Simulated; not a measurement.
# Which transitions make the dielectric constant of SiC?

Moissanite 3C (SiC), cubic, space group F4̄3m (No. 216), a = 4.358 Å. The run used PBE, from independent transitions between the bands, on a mesh of 14 × 14 × 14 k-points, with Gaussian lines of 0.25 eV full width.

All transitions between bands add to the electrons' share of the dielectric constant, ε∞, each weighted by the inverse of its energy.

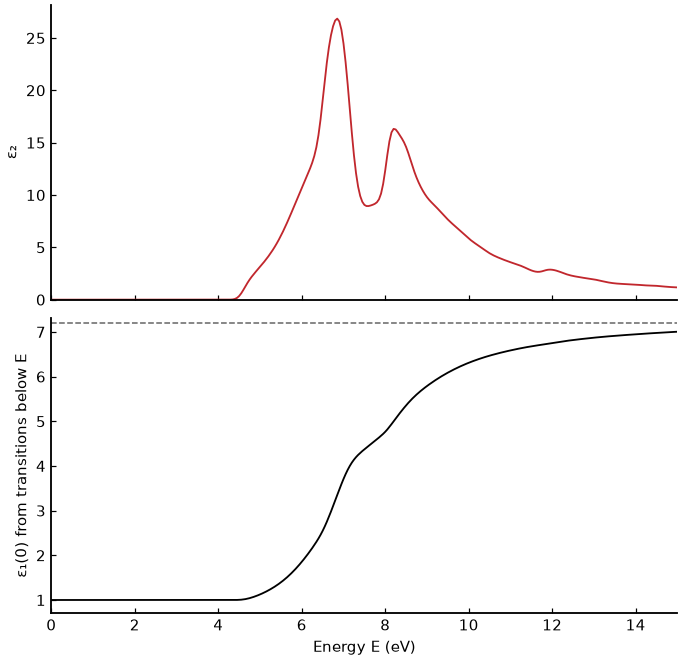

The lower curve adds up the transitions by ε₁(0) = 1 + (2/π) ∫ ε₂(E)/E dE, from zero to the energy on the axis. The dashed line marks where the run's own curve of ε₁ starts, 7.20. Half of what exceeds 1 is reached at 7.2 eV; transitions above 10 eV add 0.89. The integral ends at 7.01, so a small part comes from transitions beyond the plot. Weighted with E instead of 1/E, the same integral counts electrons: up to 15 eV it comes to 5.7 electrons for each SiC.

Local fields, left out here, as a rule lower ε∞. Excitons are missing, so measured absorption is stronger near its onset. Since PBE tends to underestimate gaps, a measured ε∞ is probably lower.

Values given without a source come from calculations.

Cost of the run (SCF and optical response, PBE, SiC, 2 atoms, k-mesh 9×9×9, cutoff 420 eV, dense mesh 14×14×14): 3.2 s of wall time on 4 threads of Arm Neoverse V1, shared host.
